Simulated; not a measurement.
# Sr2NiWO6: which magnetic order is lowest

Aim: find out whether Sr2NiWO6 carries moments, and which collinear order costs least.

Method: PBE with U = 6 eV on Ni d; plane-wave spin-polarised DFT, collinear, default PAW files, self-consistent single point.

Experimental background.

“Type-II antiferromagnetic ordering in double perovskite oxide Sr2NiWO6” (2023, arxiv:2303.14370) reports for Sr2NiWO6, tetragonal B-site ordered double perovskite, by neutron powder diffraction, Rietveld refinement (solid-state synthesised polycrystal, 1.5 K): moment (ordered moment per Ni2+) 1.9 ± 0.2 μB.

Report form: the programs' logs are mostly left out.

## 1. The starting structure

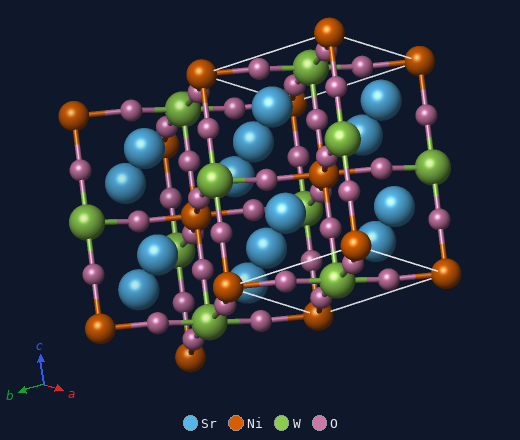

The starting structure, seen from a free direction (strontium blue, nickel orange, tungsten green, oxygen pink). 1×2×1 cells are drawn. This picture shows the conventional cell, with its axes. Some periodic images of atoms are drawn too.

## 2. Run 1 (ferro +)

The first start has every moment pointing the same way.

The input, input.yaml:

```yaml
crystal:
  lattice:
    - [-2.77855, 2.77855, 3.95655]
    - [2.77855, -2.77855, 3.95655]
    - [2.77855, 2.77855, -3.95655]
  atoms:
    - { symbol: Sr, position: [0.75, 0.25, 0.5] }
    - { symbol: Sr, position: [0.25, 0.75, 0.5] }
    - { symbol: Ni, position: [0.0, 0.0, 0.0], spin: 2.0 }
    - { symbol: W, position: [0.5, 0.5, 0.0] }
    - { symbol: O, position: [0.227, 0.289, 0.516] }
    - { symbol: O, position: [0.289, 0.773, 0.062] }
    - { symbol: O, position: [0.773, 0.711, 0.484] }
    - { symbol: O, position: [0.711, 0.227, 0.938] }
    - { symbol: O, position: [0.255, 0.255, 0.0] }
    - { symbol: O, position: [0.745, 0.745, 0.0] }
magnetization:
  spin_polarized: true
kpoints:
  mp_grid: { grid: [6, 6, 6] }
hamiltonian:
  xc: pbe
  hubbard: { sites: [{ species: Ni, l: d, u_eff: 6.0 }] }
scf:
  occupations: { method: fermi_dirac, width: 0.1 }
checkpoint:
  write: ground.run
  compress: false
  write_wavefunctions: false
  write_every: 100000
```

Command:

```console
$ dft run input.yaml --threads 4 --pin off --max-ram 15360MiB --backend cpu --events-out ev --progress --plain --runs-dir out
```

Wall time 27 s (4 threads of Arm Neoverse V2, shared host); peak memory 2.6 GiB.

Site moment by atom:

```
atom  site moment (μB)
 Sr1              0.00
 Sr2              0.00
 Ni3              1.71
  W4              0.02
  O5              0.03
  O6              0.03
  O7              0.03
  O8              0.03
  O9              0.03
 O10              0.03
```

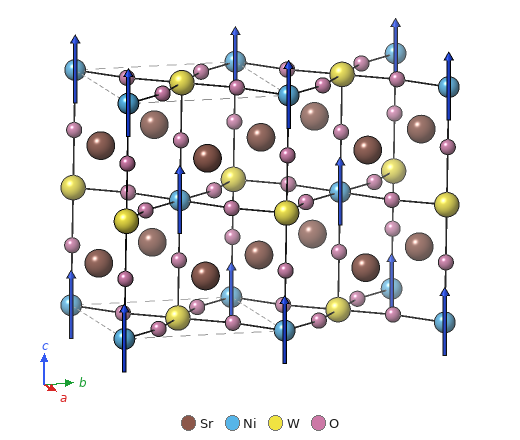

Site moment as arrows, the longest 1.71 μB. Up and down stand for the sign. Arrows give size and sign along the axis of quantisation, drawn up and down the page. 1×2×1 conventional cells are drawn. Some periodic images of atoms are drawn too.

The run ends ferromagnetic, with moments up to 1.71 μB.

## 3. Start 2: antiferro q=(0,0,1/2) +−

Wavevectors q are in fractions of the reciprocal vectors of the first cell as typed.

Now an order with opposed moments, at the same cutoff and smearing.

The shells start from the occupation matrices of the lowest run so far, in the hope that the orders share one orbital state.

The cell is doubled to 20 atoms to hold this order.

The input, input.yaml:

```yaml
crystal:
  lattice:
    - [-2.77855, 2.77855, 3.95655]
    - [2.77855, -2.77855, 3.95655]
    - [5.5571, 5.5571, -7.9131]
  atoms:
    - { symbol: Sr, position: [0.75, 0.25, 0.25] }
    - { symbol: Sr, position: [0.75, 0.25, 0.75] }
    - { symbol: Sr, position: [0.25, 0.75, 0.25] }
    - { symbol: Sr, position: [0.25, 0.75, 0.75] }
    - { symbol: Ni, position: [0.0, 0.0, 0.0], spin: 2.0 }
    - { symbol: Ni, position: [0.0, 0.0, 0.5], spin: -2.0 }
    - { symbol: W, position: [0.5, 0.5, 0.0] }
    - { symbol: W, position: [0.5, 0.5, 0.5] }
    - { symbol: O, position: [0.227, 0.289, 0.258] }
    - { symbol: O, position: [0.227, 0.289, 0.758] }
    - { symbol: O, position: [0.289, 0.773, 0.031] }
    - { symbol: O, position: [0.289, 0.773, 0.531] }
    - { symbol: O, position: [0.773, 0.711, 0.242] }
    - { symbol: O, position: [0.773, 0.711, 0.742] }
    - { symbol: O, position: [0.711, 0.227, 0.469] }
    - { symbol: O, position: [0.711, 0.227, 0.969] }
    - { symbol: O, position: [0.255, 0.255, 0.0] }
    - { symbol: O, position: [0.255, 0.255, 0.5] }
    - { symbol: O, position: [0.745, 0.745, 0.0] }
    - { symbol: O, position: [0.745, 0.745, 0.5] }
magnetization:
  spin_polarized: true
kpoints:
  mp_grid: { grid: [6, 6, 3] }
hamiltonian:
  xc: pbe
  hubbard:
    occupation_matrices:
      a2_more:
        matrix:
          - [0.9942, 0.0, 0.0, 0.0, 0.0]
          - [0.0, 0.9956, 0.0, 0.0, 0.0]
          - [0.0, 0.0, 0.9956, 0.0, 0.0]
          - [0.0, 0.0, 0.0, 0.9964, 0.0004]
          - [0.0, 0.0, 0.0, 0.0004, 0.9941]
      a2_less:
        matrix:
          - [0.1386, 0.0, 0.0, 0.0, 0.0]
          - [0.0, 0.9927, 0.0, 0.0, 0.0]
          - [0.0, 0.0, 0.9927, 0.0, 0.0]
          - [0.0, 0.0, 0.0, 0.9475, -0.1934]
          - [0.0, 0.0, 0.0, -0.1934, 0.1798]
    sites:
      - { site: 4, l: d, u_eff: 6.0, starting_ns: [{ spin: up, occupation_matrix: a2_more }, { spin: down, occupation_matrix: a2_less }] }
      - { site: 5, l: d, u_eff: 6.0, starting_ns: [{ spin: up, occupation_matrix: a2_less }, { spin: down, occupation_matrix: a2_more }] }
scf:
  occupations: { method: fermi_dirac, width: 0.1 }
  lower_state_search: "off"
checkpoint:
  write: ground.run
  compress: false
  write_wavefunctions: false
  write_every: 100000
```

It took 43 s on 4 threads; peak memory 2 GiB; 2.8 min of CPU time.

Site moment by atom:

```csv
atom,site moment (μB)
Sr1,0.00
Sr2,0.00
Sr3,0.00
Sr4,0.00
Ni5,1.71
Ni6,-1.71
W7,0.01
W8,-0.01
O9,0.03
O10,-0.03
O11,0.03
O12,-0.03
O13,-0.03
O14,0.03
O15,-0.03
O16,0.03
O17,0.03
O18,-0.03
O19,0.03
O20,-0.03
```

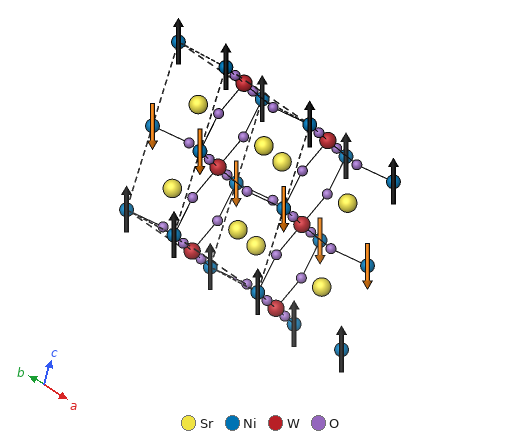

Site moment as arrows, the longest 1.71 μB. Up and down stand for the sign. Arrows give size and sign along the axis of quantisation, drawn up and down the page. The two directions have two colours. Bonds to atoms that aren't drawn are left out. 2×1×1 cells are drawn. Some periodic images of atoms are drawn too.

The run ends antiferromagnetic, with moments up to 1.71 μB, 0.0965 meV an atom below the first run in free energy.

## 4. Order 3, typed as antiferro q=(0,1/2,0) +−

A self-consistent run from these starting moments shows which magnetic state they lead to.

To compare like with like, the orbital state of the lowest run so far is carried over.

The cell is doubled to 20 atoms to hold this order.

This run holds the same structure in another cell (b 5.576 → 11.153 Å, c 11.153 → 5.576 Å).

The input, input.yaml:

```yaml
crystal:
  lattice:
    - [-2.77855, 2.77855, 3.95655]
    - [5.5571, -5.5571, 7.9131]
    - [2.77855, 2.77855, -3.95655]
  atoms:
    - { symbol: Sr, position: [0.75, 0.125, 0.5] }
    - { symbol: Sr, position: [0.75, 0.625, 0.5] }
    - { symbol: Sr, position: [0.25, 0.375, 0.5] }
    - { symbol: Sr, position: [0.25, 0.875, 0.5] }
    - { symbol: Ni, position: [0.0, 0.0, 0.0], spin: 2.0 }
    - { symbol: Ni, position: [0.0, 0.5, 0.0], spin: -2.0 }
    - { symbol: W, position: [0.5, 0.25, 0.0] }
    - { symbol: W, position: [0.5, 0.75, 0.0] }
    - { symbol: O, position: [0.227, 0.1445, 0.516] }
    - { symbol: O, position: [0.227, 0.6445, 0.516] }
    - { symbol: O, position: [0.289, 0.3865, 0.062] }
    - { symbol: O, position: [0.289, 0.8865, 0.062] }
    - { symbol: O, position: [0.773, 0.3555, 0.484] }
    - { symbol: O, position: [0.773, 0.8555, 0.484] }
    - { symbol: O, position: [0.711, 0.1135, 0.938] }
    - { symbol: O, position: [0.711, 0.6135, 0.938] }
    - { symbol: O, position: [0.255, 0.1275, 0.0] }
    - { symbol: O, position: [0.255, 0.6275, 0.0] }
    - { symbol: O, position: [0.745, 0.3725, 0.0] }
    - { symbol: O, position: [0.745, 0.8725, 0.0] }
magnetization:
  spin_polarized: true
kpoints:
  mp_grid: { grid: [6, 3, 6] }
hamiltonian:
  xc: pbe
  hubbard:
    occupation_matrices:
      a2_more:
        matrix:
          - [0.9942, 0.0, 0.0, 0.0, 0.0]
          - [0.0, 0.9956, 0.0, 0.0, 0.0]
          - [0.0, 0.0, 0.9956, 0.0, 0.0]
          - [0.0, 0.0, 0.0, 0.9964, 0.0004]
          - [0.0, 0.0, 0.0, 0.0004, 0.994]
      a2_less:
        matrix:
          - [0.1386, 0.0, 0.0, 0.0, 0.0]
          - [0.0, 0.9926, -0.0001, 0.0, 0.0]
          - [0.0, -0.0001, 0.9926, 0.0, 0.0]
          - [0.0, 0.0, 0.0, 0.9478, -0.1927]
          - [0.0, 0.0, 0.0, -0.1927, 0.1796]
    sites:
      - { site: 4, l: d, u_eff: 6.0, starting_ns: [{ spin: up, occupation_matrix: a2_more }, { spin: down, occupation_matrix: a2_less }] }
      - { site: 5, l: d, u_eff: 6.0, starting_ns: [{ spin: up, occupation_matrix: a2_less }, { spin: down, occupation_matrix: a2_more }] }
scf:
  occupations: { method: fermi_dirac, width: 0.1 }
  lower_state_search: "off"
checkpoint:
  write: ground.run
  compress: false
  write_wavefunctions: false
  write_every: 100000
```

Run time: 68 s. Hardware: 4 threads; peak memory 2.7 GiB; 4.5 min of CPU time.

Site moment by atom:

| atom | site moment (μB) |
| --- | --- |
| Sr1 | 0.00 |
| Sr2 | 0.00 |
| Sr3 | 0.00 |
| Sr4 | 0.00 |
| Ni5 | 1.70 |
| Ni6 | -1.70 |
| W7 | 0.00 |
| W8 | 0.00 |
| O9 | 0.03 |
| O10 | -0.03 |
| O11 | -0.03 |
| O12 | 0.03 |
| O13 | -0.03 |
| O14 | 0.03 |
| O15 | 0.03 |
| O16 | -0.03 |
| O17 | 0.03 |
| O18 | -0.03 |
| O19 | -0.03 |
| O20 | 0.03 |

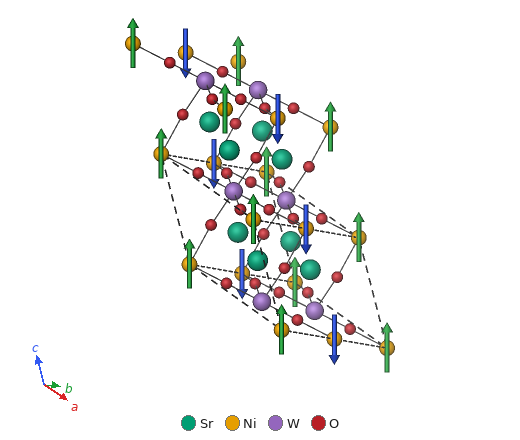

Site moment as arrows, the longest 1.70 μB. Up and down stand for the sign. Arrows give size and sign along the axis of quantisation, drawn up and down the page. The two directions have two colours. Bonds to atoms that aren't drawn are left out. 1×1×2 cells are drawn. Some periodic images of atoms are drawn too.

The run ends antiferromagnetic, with moments up to 1.70 μB, 1.36 meV an atom below the first run in free energy.

## 5. Start 4: antiferro q=(1/2,1/2,1/2) +−

The density is converged from the given moments; the state reached depends on that start.

The shells start from the occupation matrices of the lowest run so far, in the hope that the orders share one orbital state.

This order needs a doubled cell of 20 atoms.

This run holds the same structure in another cell (a 5.576 → 11.153 Å, b 11.153 → 7.913 Å, c 5.576 → 5.557 Å, α 120.2 → 90.0°, β 120.2 → 60.1°, γ 89.6 → 44.8°).

The input, input.yaml:

```yaml
crystal:
  lattice:
    - [-5.5571, 5.5571, 7.9131]
    - [0.0, 0.0, 7.9131]
    - [0.0, 5.5571, 0.0]
  atoms:
    - { symbol: Sr, position: [0.0, 0.25, 0.5] }
    - { symbol: Sr, position: [0.5, 0.25, 0.5] }
    - { symbol: Sr, position: [0.5, 0.75, 0.5] }
    - { symbol: Sr, position: [0.0, 0.75, 0.5] }
    - { symbol: Ni, position: [0.0, 0.0, 0.0], spin: 2.0 }
    - { symbol: Ni, position: [0.5, 0.0, 0.0], spin: -2.0 }
    - { symbol: W, position: [0.0, 0.5, 0.0] }
    - { symbol: W, position: [0.5, 0.5, 0.0] }
    - { symbol: O, position: [0.711, 0.289, 0.516] }
    - { symbol: O, position: [0.211, 0.289, 0.516] }
    - { symbol: O, position: [0.727, 0.773, 0.062] }
    - { symbol: O, position: [0.227, 0.773, 0.062] }
    - { symbol: O, position: [0.789, 0.711, 0.484] }
    - { symbol: O, position: [0.289, 0.711, 0.484] }
    - { symbol: O, position: [0.773, 0.227, 0.938] }
    - { symbol: O, position: [0.273, 0.227, 0.938] }
    - { symbol: O, position: [0.0, 0.255, 0.0] }
    - { symbol: O, position: [0.5, 0.255, 0.0] }
    - { symbol: O, position: [0.0, 0.745, 0.0] }
    - { symbol: O, position: [0.5, 0.745, 0.0] }
magnetization:
  spin_polarized: true
kpoints:
  mp_grid: { grid: [3, 6, 6] }
hamiltonian:
  xc: pbe
  hubbard:
    occupation_matrices:
      a2_more:
        matrix:
          - [0.9937, 0.0, 0.0, 0.0, 0.0]
          - [0.0, 0.9956, 0.0, 0.0, 0.0]
          - [0.0, 0.0, 0.9956, 0.0, 0.0]
          - [0.0, 0.0, 0.0, 0.9964, 0.0003]
          - [0.0, 0.0, 0.0, 0.0003, 0.9936]
      a2_less:
        matrix:
          - [0.1416, 0.0, 0.0001, 0.0, 0.0]
          - [0.0, 0.9926, 0.0, 0.0, 0.0]
          - [0.0001, 0.0, 0.9926, 0.0, 0.0001]
          - [0.0, 0.0, 0.0, 0.9475, -0.1928]
          - [0.0, 0.0, 0.0001, -0.1928, 0.1824]
    sites:
      - { site: 4, l: d, u_eff: 6.0, starting_ns: [{ spin: up, occupation_matrix: a2_more }, { spin: down, occupation_matrix: a2_less }] }
      - { site: 5, l: d, u_eff: 6.0, starting_ns: [{ spin: up, occupation_matrix: a2_less }, { spin: down, occupation_matrix: a2_more }] }
scf:
  occupations: { method: fermi_dirac, width: 0.1 }
  lower_state_search: "off"
checkpoint:
  write: ground.run
  compress: false
  write_wavefunctions: false
  write_every: 100000
```

Wall time 38 s (4 threads); peak memory 2.5 GiB; 2.5 min of CPU time.

The run ends antiferromagnetic, with moments up to 1.71 μB, 0.0730 meV an atom below the first run in free energy.

## 6. Run 5 (antiferro q=(0,0,1/2) +−)

The same order again, its shells started from the orbital state of the lowest run.

input.yaml, the sections that differ from step 5:

```yaml
crystal:
  lattice:
    - [-2.77855, 2.77855, 3.95655]
    - [2.77855, -2.77855, 3.95655]
    - [5.5571, 5.5571, -7.9131]
  atoms:
    - { symbol: Sr, position: [0.75, 0.25, 0.25] }
    - { symbol: Sr, position: [0.75, 0.25, 0.75] }
    - { symbol: Sr, position: [0.25, 0.75, 0.25] }
    - { symbol: Sr, position: [0.25, 0.75, 0.75] }
    - { symbol: Ni, position: [0.0, 0.0, 0.0], spin: 2.0 }
    - { symbol: Ni, position: [0.0, 0.0, 0.5], spin: -2.0 }
    - { symbol: W, position: [0.5, 0.5, 0.0] }
    - { symbol: W, position: [0.5, 0.5, 0.5] }
    - { symbol: O, position: [0.227, 0.289, 0.258] }
    - { symbol: O, position: [0.227, 0.289, 0.758] }
    - { symbol: O, position: [0.289, 0.773, 0.031] }
    - { symbol: O, position: [0.289, 0.773, 0.531] }
    - { symbol: O, position: [0.773, 0.711, 0.242] }
    - { symbol: O, position: [0.773, 0.711, 0.742] }
    - { symbol: O, position: [0.711, 0.227, 0.469] }
    - { symbol: O, position: [0.711, 0.227, 0.969] }
    - { symbol: O, position: [0.255, 0.255, 0.0] }
    - { symbol: O, position: [0.255, 0.255, 0.5] }
    - { symbol: O, position: [0.745, 0.745, 0.0] }
    - { symbol: O, position: [0.745, 0.745, 0.5] }
kpoints:
  mp_grid: { grid: [6, 6, 3] }
# magnetization, hamiltonian, scf, checkpoint: as in step 5
```

Wall time 71 s (4 threads); peak memory 2.7 GiB; 4.7 min of CPU time.

The run ends antiferromagnetic, with moments up to 1.71 μB, 0.0965 meV an atom below the first run in free energy.

It ends on the same state as the earlier run of this order.

## 7. Run 6 (ferro +)

The same order again, its shells started from the orbital state of the lowest run.

The input, input.yaml:

```yaml
crystal:
  lattice:
    - [-2.77855, 2.77855, 3.95655]
    - [2.77855, -2.77855, 3.95655]
    - [2.77855, 2.77855, -3.95655]
  atoms:
    - { symbol: Sr, position: [0.75, 0.25, 0.5] }
    - { symbol: Sr, position: [0.25, 0.75, 0.5] }
    - { symbol: Ni, position: [0.0, 0.0, 0.0], spin: 2.0 }
    - { symbol: W, position: [0.5, 0.5, 0.0] }
    - { symbol: O, position: [0.227, 0.289, 0.516] }
    - { symbol: O, position: [0.289, 0.773, 0.062] }
    - { symbol: O, position: [0.773, 0.711, 0.484] }
    - { symbol: O, position: [0.711, 0.227, 0.938] }
    - { symbol: O, position: [0.255, 0.255, 0.0] }
    - { symbol: O, position: [0.745, 0.745, 0.0] }
magnetization:
  spin_polarized: true
kpoints:
  mp_grid: { grid: [6, 6, 6] }
hamiltonian:
  xc: pbe
  hubbard:
    occupation_matrices:
      a2_more:
        matrix:
          - [0.9937, 0.0, 0.0, 0.0, 0.0]
          - [0.0, 0.9956, 0.0, 0.0, 0.0]
          - [0.0, 0.0, 0.9956, 0.0, 0.0]
          - [0.0, 0.0, 0.0, 0.9964, 0.0003]
          - [0.0, 0.0, 0.0, 0.0003, 0.9936]
      a2_less:
        matrix:
          - [0.1416, 0.0, 0.0001, 0.0, 0.0]
          - [0.0, 0.9926, 0.0, 0.0, 0.0]
          - [0.0001, 0.0, 0.9926, 0.0, 0.0001]
          - [0.0, 0.0, 0.0, 0.9475, -0.1928]
          - [0.0, 0.0, 0.0001, -0.1928, 0.1824]
    sites:
      - { site: 2, l: d, u_eff: 6.0, starting_ns: [{ spin: up, occupation_matrix: a2_more }, { spin: down, occupation_matrix: a2_less }] }
scf:
  occupations: { method: fermi_dirac, width: 0.1 }
  lower_state_search: "off"
checkpoint:
  write: ground.run
  compress: false
  write_wavefunctions: false
  write_every: 100000
```

Run time: 31 s. Hardware: 4 threads; peak memory 1.5 GiB.

The run ends ferromagnetic, with moments up to 1.71 μB.

It ends on the same state as the earlier run of this order.

## 8. Ranking

Lowest of the starts tried; no proof of the ground state. Ranking, by row:

```csv
typed order,final state,order kept,energy over the lowest (meV an atom),energy (meV a magnetic atom),largest moment (μB),net moment (μB a cell),atoms
"antiferro q=(0,1/2,0) +-",antiferromagnetic,yes,0,0,1.699,0,20
"antiferro q=(0,0,1/2) +-",antiferromagnetic,yes,1.265,12.65,1.706,0,20
"antiferro q=(1/2,1/2,1/2) +-",antiferromagnetic,yes,1.288,12.88,1.707,0,20
ferro +,ferromagnetic,yes,1.361,13.61,1.706,2,10
```

## 9. Do the couplings give these energies?

Couplings from a run on the lowest state (constrained moments), the nearest shells, then any above a tenth of the largest J:

```csv
pair,distance (Å),mean J (meV),range within the shell (meV)
Ni–Ni,5.56,-0.0744,0.0060
Ni–Ni,5.58,-0.0390,0.0063
Ni–Ni,7.86,-1.03,0
Ni–Ni,7.91,-1.13,0
Ni–Ni,9.64,-1.3e-4,0
Ni–Ni,9.67,-3.6e-4,0
```

With E = −Σ J e·e over ordered pairs, summed pair by pair out to 11.11 Å, the orders cost (meV a magnetic atom):

| typed order | self-consistent | from the couplings |
| --- | --- | --- |
| antiferro q=(0,1/2,0) +- | 0.0 | 0.0 |
| antiferro q=(0,0,1/2) +- | 12.6 | 12.5 |
| antiferro q=(1/2,1/2,1/2) +- | 12.9 | 12.8 |
| ferro + | 13.6 | 13.4 |

## 10. Summary of results

* lowest state found: antiferromagnetic (typed antiferro q=(0,1/2,0) +−)
* largest site moment in that state: 1.70 μB
* net moment a cell in that state: 0 μB
* next state: antiferromagnetic, 12.6 meV a magnetic atom higher

In words: Of the runs that finished, the antiferromagnetic state from the start «antiferro q=(0,1/2,0) +−» lies lowest, with moments up to 1.70 μB, 13 meV a magnetic atom below the next, another antiferromagnetic state. The moments on Ni change by no more than 1 % between the orders, so they keep their size. The couplings rank the orders as the self-consistent runs do; the largest miss is 0.214 meV, on an order at 13.6 meV.

Caveats: Only 4 distinct collinear end states were compared; further patterns, canted and longer-period orders are not in the ranking. Computed site moments are spin alone, inside a sphere; measured ones hold the orbital part as well. The cell is a database entry; whether it is the phase that this substance takes at low temperature was not checked, so the results belong to this structure alone. The program's own search for lower states was off in the run that this rests on.

Calculation against experiment:

| quantity | measured | PBE with U = 6 eV on Ni d |
| --- | --- | --- |
| moment (Ni) (μB) | 1.9 | 1.70 (-10.6 %) |

Measured values from arxiv:2303.14370 (2023).

**Verdict.** The moment is off by -10.6 %. No cell relaxation is part of this session.

[Logs and program files are shortened in this print: banners, set-up blocks, solver, clock and traceback lines can be left out without a mark of their own.]

[Logs are printed without paths, hosts, clocks, repeated set-up lines and the standing remarks that a program may print on its own settings, such as how far it seeks lower states.]

[Hosts, paths, dates, database ids (printed as entryN), source tags and the programs' standing remarks are cut or masked in the printed files.]

[Where a cell is said to come from a database of computed structures, the database is the Materials Project.]
